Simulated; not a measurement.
# LaOF: elastic constants, part 3 of 4

Aim: for LaOF, find the equilibrium cell, tighten the relaxation for response calculations and compute the elastic constants.

DFT PBEsol, scalar-relativistic, plane waves, PAW.

**5. Tight relaxation for the response runs**

Response functions are second derivatives at a minimum, so forces and stress are first brought close to zero on the mesh and occupations that the response runs use.

File input.yaml:

```yaml
crystal:
  lattice:
    - [2.0068429415, 1.1586513125, 6.6886469823]
    - [-2.0068429415, 1.1586513125, 6.6886469823]
    - [0.0, -2.317302625, 6.6886469823]
  atoms:
    - { symbol: La, position: [0.2582556581, 0.2582556581, 0.2582556581] }
    - { symbol: La, position: [0.7417443419, 0.7417443419, 0.7417443419] }
    - { symbol: O, position: [0.3768782404, 0.3768782404, 0.3768782404] }
    - { symbol: O, position: [0.6231217596, 0.6231217596, 0.6231217596] }
    - { symbol: F, position: [0.1289602067, 0.1289602067, 0.1289602067] }
    - { symbol: F, position: [0.8710397933, 0.8710397933, 0.8710397933] }
basis:
  ecutwfc: 420
kpoints:
  mp_grid: { grid: [9, 9, 9] }
hamiltonian:
  xc: pbesol
scf:
  occupations: { method: fixed }
output:
  forces: true
  stress: true
  eigenvalues: true
  write_density: true
  write_potential: true
  elf: true
  volumetric_format: npy
relax:
  adjacent_minimum: "off"
  f_tol: 0.001
  max_steps: 60
  cell: { stress_tol: 0.01 }
```

The run is started by

```sh
> dft run input.yaml --threads 2 --pin off --max-ram 5120MiB --backend cpu --events-out ev --progress --plain --runs-dir out
```

Log:

```text
Warning: RAYON_NUM_THREADS=2 ignored (pool sized by the plan → 2); use --threads N
basis.fft_grid_basis auto: the FFT boxes are laid along the combinations [[1, -1, 0], [0, 1, 0], [0, -1, 1]] of the cell's own vectors, 4.014, 7.079 and 4.014 Å long. The dense box has 27×48×27 points. Along the cell's own vectors, as sized, it would have 48×48×48, 3.16 times as many. Of the 12 symmetry operations that the crystal satisfies within crystal.symmetry.tolerance (time reversal apart; of a slab, those that keep its plane) the dense box along the cell's own vectors carries 12, and the one as laid loses 8 of those. basis.fft_grid_basis: typed keeps the cell's own vectors: state it where this run's energies or levels are differenced outside the engine with another run's, or held beside a run that keeps those vectors. Those combinations have planes normal to reciprocal vector 3, as the cell's own vectors have. Each planar average written beside output.write_density, output.write_potential has a row for each plane of the box: 27. The volumetric files lie along those combinations, not along the cell's own vectors: a cube or XSF file states them, and fields.json those of NumPy files.
Engine: dft, aarch64-unknown-linux-gnu
Pseudopotentials: kind: paw
Pseudopotential: La, paw, valence charge 11, recommended cutoff 420 eV (normal), La.paw
Pseudopotential: O, paw, valence charge 6, recommended cutoff 420 eV (normal), O.paw
Pseudopotential: F, paw, valence charge 7, recommended cutoff 420 eV (normal), F.paw
Functional definition: PBEsol
  exchange = pbesol_x
  correlation = pbesol_c
Crystal: 6 atoms, lattice volume = 93.316 Å³
Basis set: ecut = 420 eV, 1817 PW (Γ), FFT grids on a1−a2, a2, −a2+a3, exchange–correlation on 54×96×54 points (8 copies of the dense FFT grid, shifted against one another)
Bands: 30, of which v1, the nominal top of the filled ones, is band 24 counted from 1 (23 counted from 0)
Symmetry: 12 space group operations
Space group: R-3m (ITA 166), of the structure as read, at distance tolerance 4.5e-5 Å
k-points: 85 of 729
Non-local potential: La, projectors of the file, l = 0: 3, l = 1: 2, l = 2: 2, l = 3: 3
Non-local potential: O, projectors of the file, l = 0: 2, l = 1: 2, l = 2: 1
Non-local potential: F, projectors of the file, l = 0: 2, l = 1: 2, l = 2: 1
PAW form: soft (Blöchl's): semilocal exchange-correlation on the pseudo side does not see the compensation charge
PAW frozen core: La, regenerated for the run's functional, and the local potential with it (the file was generated under x = pbe(κ = 0.804, μ = 0.2195149727645171), c = pbe(β = 0.06672455060314922))
PAW frozen core: O, regenerated for the run's functional, and the local potential with it (the file was generated under x = pbe(κ = 0.804, μ = 0.2195149727645171), c = pbe(β = 0.06672455060314922))
PAW frozen core: F, regenerated for the run's functional, and the local potential with it (the file was generated under x = pbe(κ = 0.804, μ = 0.2195149727645171), c = pbe(β = 0.06672455060314922))
PAW one-centre angular grid: La, 590 points (default); XC on 64 Gauss nodes
PAW one-centre angular grid: O, 110 points (default); XC on 64 Gauss nodes
PAW one-centre angular grid: F, 110 points (default); XC on 64 Gauss nodes
Initial density: superposition of atomic densities (neutral atoms: chi_scale 0, normalization atom), corrected by the library's trained network
Initial wavefunctions: pseudopotential atomic-orbital guess
Functional: x = pbesol(κ = 0.804, μ = 0.12345679012345678), c = pbesol(β = 0.046)
SCF iter   1: F=—  HF=-15057.762062 eV  |F-HF|=—  |Δ(HF+E_count)|=         —  Δρ=1.58e-2  dr2=1.84e-1  ethr=1.77e-3  ⟨swp⟩=5.4  Hψ=10053  notcnv=0  defer=205
preconditioner: auto → Resta (q_TF=auto, 2.442 Å⁻¹)  ε∞=4.7  [insulator: Δε(μ)=4.042 eV  Ē_g=13.337 eV  n_scr=28 (ndim 8)  ℏωp=25.5 eV  f_vac=0.069  ε∞_Penn≈4.7]
SCF iter   2: F=—  HF=-15057.722256 eV  |F-HF|=—  |Δ(HF+E_count)|=   3.98e-2  Δρ=4.75e-3  dr2=1.42e-2  ethr=3.84e-4  ⟨swp⟩=3.2  Hψ=5448  notcnv=0  defer=314
SCF iter   3: F=—  HF=-15057.719503 eV  |F-HF|=—  |Δ(HF+E_count)|=   2.75e-3  Δρ=1.15e-3  dr2=1.04e-3  ethr=2.97e-5  ⟨swp⟩=3.5  Hψ=4494  notcnv=0  defer=321
SCF iter   4: F=—  HF=-15057.719772 eV  |F-HF|=—  |Δ(HF+E_count)|=   2.69e-4  Δρ=5.89e-4  dr2=2.79e-4  ethr=2.17e-6  ⟨swp⟩=3.2  Hψ=4771  notcnv=0  defer=334
SCF iter   5: F=—  HF=-15057.719809 eV  |F-HF|=—  |Δ(HF+E_count)|=   3.63e-5  Δρ=1.33e-4  dr2=2.41e-5  ethr=5.80e-7  ⟨swp⟩=2.0  Hψ=4454  notcnv=0  defer=330
SCF iter   6: F=—  HF=-15057.719859 eV  |F-HF|=—  |Δ(HF+E_count)|=   5.07e-5  Δρ=3.74e-5  dr2=1.39e-6  ethr=5.02e-8  ⟨swp⟩=2.1  Hψ=4057  notcnv=0  defer=336
SCF iter   7: F=-15057.719862 eV  HF=-15057.719862 eV  |F-HF|=2.07e-7  |Δ(HF+E_count)|=   2.81e-6  Δρ=8.18e-6  dr2=8.30e-8  ethr=2.08e-10  ⟨swp⟩=18.4  Hψ=24897  notcnv=0
SCF 1 converged in 7 iterations: F = -15057.719862 eV  dr2 = 8.30e-8
relax step   1: F+E_penalty+E_count = -15057.71986246 eV  Δ(F+E_penalty+E_count) = +0.000e0 eV  max|allowed force component| = 4.664e-3 eV/Å  Δτ_max = 0.0000 Å  P = -0.008 GPa  Ω = 93.316 Å³  (7 SCF iters, dr2 threshold 1.00e-7 eV, accepted)
Crystal: 6 atoms, lattice volume = 93.297 Å³
Initial density: handed on by an earlier stage of this run
Initial wavefunctions: those handed on with the density
iter 1 solved again at ethr=1.01e-8 eV; its pass at ethr=3.10e-3 eV (dr2=4.87e-6 eV) is discarded
SCF iter   1: F=—  HF=-15057.719908 eV  |F-HF|=—  |Δ(HF+E_count)|=         —  Δρ=6.47e-5  dr2=5.30e-6  ethr=1.01e-8  ⟨swp⟩=2.0  Hψ=9518  notcnv=0  defer=116
preconditioner: auto → Resta (q_TF=auto, 2.442 Å⁻¹)  ε∞=4.6  [insulator: Δε(μ)=4.216 eV  Ē_g=13.469 eV  n_scr=28 (ndim 8)  ℏωp=25.5 eV  f_vac=0.065  ε∞_Penn≈4.6]
SCF iter   2: F=—  HF=-15057.719925 eV  |F-HF|=—  |Δ(HF+E_count)|=   1.66e-5  Δρ=3.24e-5  dr2=1.13e-6  ethr=1.01e-8  ⟨swp⟩=2.0  Hψ=3862  notcnv=0  defer=116
SCF iter   3: F=—  HF=-15057.719925 eV  |F-HF|=—  |Δ(HF+E_count)|=   1.20e-8  Δρ=1.97e-5  dr2=3.12e-7  ethr=2.35e-9  ⟨swp⟩=2.0  Hψ=4102  notcnv=0  defer=116
SCF iter   4: F=—  HF=-15057.719925 eV  |F-HF|=—  |Δ(HF+E_count)|=   5.47e-8  Δρ=3.93e-6  dr2=1.41e-8  ethr=6.50e-10  ⟨swp⟩=2.0  Hψ=4122  notcnv=0  defer=116
SCF iter   5: F=—  HF=-15057.719925 eV  |F-HF|=—  |Δ(HF+E_count)|=   9.24e-9  Δρ=2.59e-6  dr2=4.22e-9  ethr=2.93e-11  ⟨swp⟩=2.0  Hψ=4042  notcnv=0  defer=116
SCF iter   6: F=-15057.719925 eV  HF=-15057.719925 eV  |F-HF|=3.51e-10  |Δ(HF+E_count)|=  4.77e-10  Δρ=5.85e-7  dr2=4.31e-10  ethr=2.83e-12  ⟨swp⟩=14.5  Hψ=22227  notcnv=0
SCF 2 converged in 6 iterations: F = -15057.719925 eV  dr2 = 4.31e-10
relax step   2: F+E_penalty+E_count = -15057.71992457 eV  Δ(F+E_penalty+E_count) = -6.211e-5 eV  max|allowed force component| = 7.545e-3 eV/Å  Δτ_max = 0.0006 Å  P = +0.009 GPa  Ω = 93.297 Å³  energy of the carried Pulay correction = +6.271e-5 eV  (6 SCF iters, dr2 threshold 1.36e-9 eV, rejected (line search))
Crystal: 6 atoms, lattice volume = 93.307 Å³
iter 1 solved again at ethr=3.35e-9 eV; its pass at ethr=3.10e-3 eV (dr2=1.61e-6 eV) is discarded
SCF iter   1: F=—  HF=-15057.719876 eV  |F-HF|=—  |Δ(HF+E_count)|=         —  Δρ=3.76e-5  dr2=1.69e-6  ethr=3.35e-9  ⟨swp⟩=2.7  Hψ=9758  notcnv=0  defer=113
preconditioner: auto → Resta (q_TF=auto, 2.442 Å⁻¹)  ε∞=4.6  [insulator: Δε(μ)=4.215 eV  Ē_g=13.469 eV  n_scr=28 (ndim 8)  ℏωp=25.5 eV  f_vac=0.065  ε∞_Penn≈4.6]
SCF iter   2: F=—  HF=-15057.719895 eV  |F-HF|=—  |Δ(HF+E_count)|=   1.90e-5  Δρ=1.82e-5  dr2=3.13e-7  ethr=3.35e-9  ⟨swp⟩=2.0  Hψ=3912  notcnv=0  defer=113
SCF iter   3: F=—  HF=-15057.719895 eV  |F-HF|=—  |Δ(HF+E_count)|=   5.23e-8  Δρ=9.83e-6  dr2=7.68e-8  ethr=6.52e-10  ⟨swp⟩=2.0  Hψ=4110  notcnv=0  defer=113
SCF iter   4: F=—  HF=-15057.719895 eV  |F-HF|=—  |Δ(HF+E_count)|=   9.95e-9  Δρ=2.37e-6  dr2=5.93e-9  ethr=1.60e-10  ⟨swp⟩=2.0  Hψ=4022  notcnv=0  defer=113
SCF iter   5: F=—  HF=-15057.719895 eV  |F-HF|=—  |Δ(HF+E_count)|=   5.17e-9  Δρ=1.45e-6  dr2=1.47e-9  ethr=1.24e-11  ⟨swp⟩=2.2  Hψ=4267  notcnv=0  defer=113
SCF iter   6: F=—  HF=-15057.719895 eV  |F-HF|=—  |Δ(HF+E_count)|=  4.49e-10  Δρ=4.81e-7  dr2=2.11e-10  ethr=3.07e-12  ⟨swp⟩=2.0  Hψ=4230  notcnv=0  defer=113
SCF iter   7: F=—  HF=-15057.719895 eV  |F-HF|=—  |Δ(HF+E_count)|=  2.93e-10  Δρ=1.37e-7  dr2=3.46e-11  ethr=1.00e-12  ⟨swp⟩=2.0  Hψ=3345  notcnv=0  defer=113
SCF iter   8: F=-15057.719895 eV  HF=-15057.719895 eV  |F-HF|=9.09e-12  |Δ(HF+E_count)|=  6.73e-11  Δρ=4.49e-8  dr2=1.26e-12  ethr=1.00e-12  ⟨swp⟩=11.0  Hψ=19066  notcnv=0
SCF 3 converged in 8 iterations: F = -15057.719895 eV  dr2 = 1.26e-12
relax step   3: F+E_penalty+E_count = -15057.71989516 eV  Δ(F+E_penalty+E_count) = -3.270e-5 eV  max|allowed force component| = 9.103e-4 eV/Å  Δτ_max = 0.0002 Å  P = +0.001 GPa  Ω = 93.307 Å³  energy of the carried Pulay correction = +2.970e-5 eV  (8 SCF iters, accepted)
Initial wavefunctions: pseudopotential atomic-orbital guess (no wavefunctions were taken with the density)
iter 1 solved again at ethr=3.28e-9 eV; its pass at ethr=3.10e-3 eV (dr2=1.57e-6 eV) is discarded
SCF iter   1: F=—  HF=-15057.719852 eV  |F-HF|=—  |Δ(HF+E_count)|=         —  Δρ=2.85e-6  dr2=1.95e-9  ethr=3.28e-9  ⟨swp⟩=4.3  Hψ=19840  notcnv=0  defer=334
SCF iter   2: F=—  HF=-15057.719871 eV  |F-HF|=—  |Δ(HF+E_count)|=   1.93e-5  Δρ=1.29e-6  dr2=5.61e-10  ethr=4.07e-12  ⟨swp⟩=3.1  Hψ=6476  notcnv=0  defer=334
SCF iter   3: F=—  HF=-15057.719871 eV  |F-HF|=—  |Δ(HF+E_count)|=  3.27e-10  Δρ=8.19e-7  dr2=1.57e-10  ethr=1.17e-12  ⟨swp⟩=2.0  Hψ=2949  notcnv=0  defer=334
SCF iter   4: F=—  HF=-15057.719871 eV  |F-HF|=—  |Δ(HF+E_count)|=  2.22e-10  Δρ=5.35e-7  dr2=7.55e-11  ethr=1.00e-12  ⟨swp⟩=1.0  Hψ=2435  notcnv=0  defer=334
SCF iter   5: F=—  HF=-15057.719871 eV  |F-HF|=—  |Δ(HF+E_count)|=  1.44e-10  Δρ=1.09e-7  dr2=3.75e-12  ethr=1.00e-12  ⟨swp⟩=1.0  Hψ=2435  notcnv=0  defer=334
SCF iter   6: F=-15057.719871 eV  HF=-15057.719871 eV  |F-HF|=3.64e-12  |Δ(HF+E_count)|=  3.64e-12  Δρ=6.09e-8  dr2=1.16e-12  ethr=1.00e-12  ⟨swp⟩=15.8  Hψ=15051  notcnv=0
SCF 4 converged in 6 iterations: F = -15057.719871 eV  dr2 = 1.16e-12
relax step   4: F+E_penalty+E_count = -15057.71987104 eV  Δ(F+E_penalty+E_count) = +2.411e-5 eV  max|allowed force component| = 9.102e-4 eV/Å  Δτ_max = 0.0000 Å  P = -0.000 GPa  Ω = 93.307 Å³  stress off target by 5.81e-3 GPa  SCF on the basis re-selected at this cell (its energy is not comparable with the rows above)  (6 SCF iters)
basis re-selected at this cell: Δ(F+E_penalty+E_count) = +2.411e-5 eV, ΔP = -0.001 GPa vs the last step (what re-selecting the basis moved, of the pressure what is left beyond the Pulay correction that the steps carried, after the strain that the cell walked since its last selection, with what the two solves' SCF thresholds leave and, on support functions, any second-order correction that the steps lacked; it is no measure of the basis error at this ecutwfc). This SCF's stress stands 5.81e-3 GPa from its target on what of the cell is left free (relax.cell.stress_tol is 1.00e-2 GPa) and its largest allowed force component is 9.10e-4 eV/Å (relax.f_tol is 1.00e-3 eV/Å): within both
SCF converged after 6 iterations
Free energy (F): -15057.719871 eV
Harris-Foulkes:  -15057.719871 eV  (|F-HF|=3.64e-12)
Internal energy: -15057.719871 eV  (E = F + TS)
E sigma→0 (E₀):  -15057.719871 eV
Fermi energy:    8.475889 eV
--- Per-component energies (eV) ---
  E_band       = -77.875265
  E_kinetic    = 1149.525869
  E_local      = -2401.985307  (includes V_loc(G=0)·N_el)
  E_nonlocal   = 439.944218
  E_hartree    = 878.872615
  E_xc         = -582.745290
  E_vxc        = -688.291795  (∫ρ·V_xc dr)
  E_paw        = -11350.672412  (= ΣΔE_a)
  E_vpaw       = -334.822331  (= ΣTr[D̂ρ^β])
  E_aug_tail   = 0.008865  (compensation charges beyond the density's cutoff)
  E_ewald      = -3191.162908
  E_core_change = 0.494480  (= ΣΔE_core)
  E_smearing   = -0.000000  (= −TS)
  E_closure    = -0.000000  (closes the sum)
  Σ components = -15057.719871   (vs F -15057.719871, Δ=0.00e0)
--- Forces (eV/Å), atoms counted from 1 ---
  atom   1  La     0.00000000     0.00000000    -0.00072856
  atom   2  La    -0.00000000    -0.00000000     0.00072856
  atom   3  O     -0.00000000    -0.00000000     0.00091021
  atom   4  O      0.00000000     0.00000000    -0.00091021
  atom   5  F      0.00000000     0.00000000     0.00039964
  atom   6  F     -0.00000000    -0.00000000    -0.00039964
  max |Σ_I F_I| component: 4.63e-18 eV/Å
--- Stress (GPa, compression-positive) ---
       -0.002974      -0.000000      -0.000000
       -0.000000      -0.002974       0.000000
       -0.000000       0.000000       0.005809
  P = ⅓ Tr σ = -0.0000 GPa (-0.000 kbar)
--- Band table (eV; the first three rows and the last of 85) ---
  k-point 0: bands = ["-21.2580", "-21.0503", "-13.6727", "-13.2771", "-7.9642", "-6.8788", "-4.7912", "-4.7912", "-4.5668", "-4.5668", "-4.5358", "-3.6172", "3.9061", "4.0622", "4.0622", "4.7338", "4.7338", "5.1355", "7.0786", "7.0848", "7.0848", "7.2332", "7.2332", "7.9830", "13.0600", "13.7697", "13.7937", "13.7937", "13.9242", "13.9242"]
  k-point 1: bands = ["-21.2373", "-21.0411", "-13.6738", "-13.3044", "-8.0380", "-7.0937", "-4.8210", "-4.6374", "-4.6021", "-4.5854", "-4.5013", "-3.5578", "3.9511", "4.1139", "4.1832", "4.8204", "4.8398", "5.0592", "6.9874", "7.0684", "7.1162", "7.2026", "7.3198", "7.9817", "13.1360", "13.7797", "13.7803", "13.8184", "13.8306", "13.9095"]
  k-point 2: bands = ["-21.1821", "-21.0195", "-13.6759", "-13.3763", "-8.2051", "-7.5293", "-4.8945", "-4.7276", "-4.6896", "-4.5486", "-4.1407", "-3.4052", "4.1086", "4.2394", "4.4008", "4.9561", "5.0228", "5.0296", "6.7191", "7.0699", "7.1464", "7.3321", "7.5355", "7.9806", "13.1061", "13.7060", "13.7487", "13.7956", "13.8219", "13.8737"]
  k-point 84: bands = ["-21.1832", "-21.0986", "-13.6588", "-13.3037", "-8.0619", "-7.0931", "-4.7874", "-4.7048", "-4.6393", "-4.6095", "-4.3474", "-3.6451", "4.1849", "4.2566", "4.3219", "4.7074", "4.7806", "5.0895", "6.7528", "6.8430", "6.9985", "7.2578", "7.3239", "7.8725", "13.3330", "13.7365", "13.7391", "13.8638", "13.8687", "13.8915"]
--- Relaxed structure (3 steps of the walk, 2 accepted, 1 SCFs on fresh bases) ---
  F+E_penalty+E_count = -15057.71987104 eV   max|allowed force component| = 9.102e-4 eV/Å   (the final SCF, on the basis selected at the relaxed cell)
  cell:  # Å, volume = 93.3070 Å³
    - [2.00670299035126, 1.1585705116629272, 6.688940756625819]
    - [-2.00670299035126, 1.1585705116629272, 6.688940756625819]
    - [-2.213607828361989e-20, -2.3171410233258545, 6.688940756625819]
  atoms:
    - { symbol: La, position: [0.2582444444142834, 0.2582444444142834, 0.2582444444142834] }
    - { symbol: La, position: [0.7417555555857167, 0.7417555555857167, 0.7417555555857167] }
    - { symbol: O, position: [0.37688870728750173, 0.37688870728750173, 0.37688870728750173] }
    - { symbol: O, position: [0.6231112927124984, 0.6231112927124984, 0.6231112927124984] }
    - { symbol: F, position: [0.12896586905298285, 0.12896586905298285, 0.12896586905298285] }
    - { symbol: F, position: [0.8710341309470172, 0.8710341309470172, 0.8710341309470172] }
```

Run time: 37 s. Hardware: 2 threads of an Arm CPU, shared host; peak memory 0.51 GiB.

Relaxation path:

```csv
step,energy from step 1 (eV/cell),largest force component (eV/Å),pressure (GPa),volume (Å³)
1,0.0000,0.0047,-0.01,93.32
2,-0.0001,0.0075,0.01,93.30
3,0.0000,0.0009,0.00,93.31
4,0.0000,0.0009,0.00,93.31
```

Step 1 is the start. Step 4 repeats the geometry before it on a plane-wave basis chosen anew for that cell, so its energy need not be comparable with the rows above. Step 2 was tried and not accepted.

Lengths and angles in the start's conventional setting:

|  | before | after | change |
| --- | --- | --- | --- |
| a (Å) | 4.014 | 4.013 | 0.0 % |
| b (Å) | 4.014 | 4.013 | 0.0 % |
| c (Å) | 20.066 | 20.067 | 0.0 % |
| volume (Å³/atom) | 15.55 | 15.55 | 0.0 % |
| shortest distance (Å) | 2.380 | 2.381 | 0.0 % |
| space group (0.01 Å) | R-3m | R-3m | same |

Forces and stress were held to the start's 12 operations: a distortion of lower symmetry was not tested.

Axes a, b and c in the maps are those of this run's conventional cell (a, b, c = 4.013, 4.013, 20.067 Å).

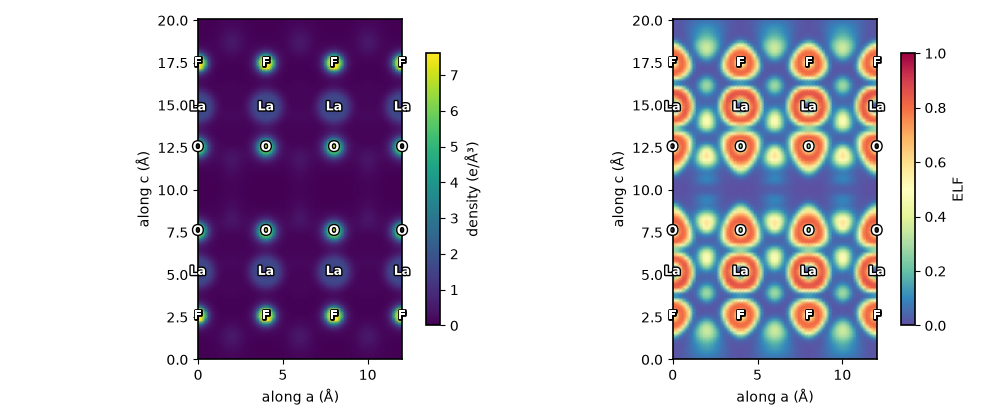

Density (left) and ELF (right) in a lattice plane of the grid's cell (edges 4.01 and 20.07 Å, at 0.000 of the third edge), which holds La and O and F. Only atoms in the plane are labelled; the density scale stops at 7.61 e/Å³. Both are smooth fields of the valence electrons: close to the nuclei they are not physical.

The highest ELF values outside the cores: 0.83 in the shell around O, 0.6 Å from O; 0.82 in the shell around F, 0.6 Å from F.

(Continued in part 4 of 4.)
